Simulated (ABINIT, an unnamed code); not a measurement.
# One crystal, two programs: phonons of Ag

Silver (Ag) in the cubic space group Fm3̄m, with a = 4.055 Å. All runs use PBEsol.

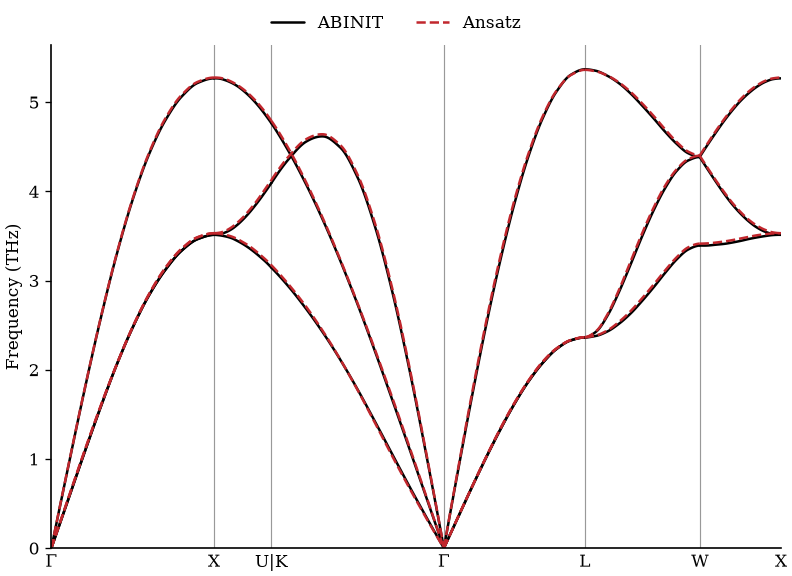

| branch at X | ABINIT (THz) | unnamed code (THz) |
| --- | --- | --- |
| 1 | 3.51 | 3.53 |
| 2 | 3.51 | 3.53 |
| 3 | 5.27 | 5.28 |

At the labelled points that lie on all the meshes, no frequency differs by more than 0.02 THz, or 0.4 % of the highest one. Besides the program, at least the pseudopotentials, the smearing, the cutoffs and the k-point meshes differ between the runs.

Unless a measurement is named, the values are calculated.

Measured cost (PBEsol, Ag, 1 atom), on shared hosts:

| program | run | k-mesh | cutoff | q-mesh | hardware | wall time |
| --- | --- | --- | --- | --- | --- | --- |
| unnamed code | DFPT phonons | 24×24×24 | 420 eV | 4×4×4 | 4 threads of Intel Xeon Platinum 8488C (Sapphire Rapids) | 4.6 min |

Each time is that of one step. Some steps read the files of earlier runs, which need not all be listed here.
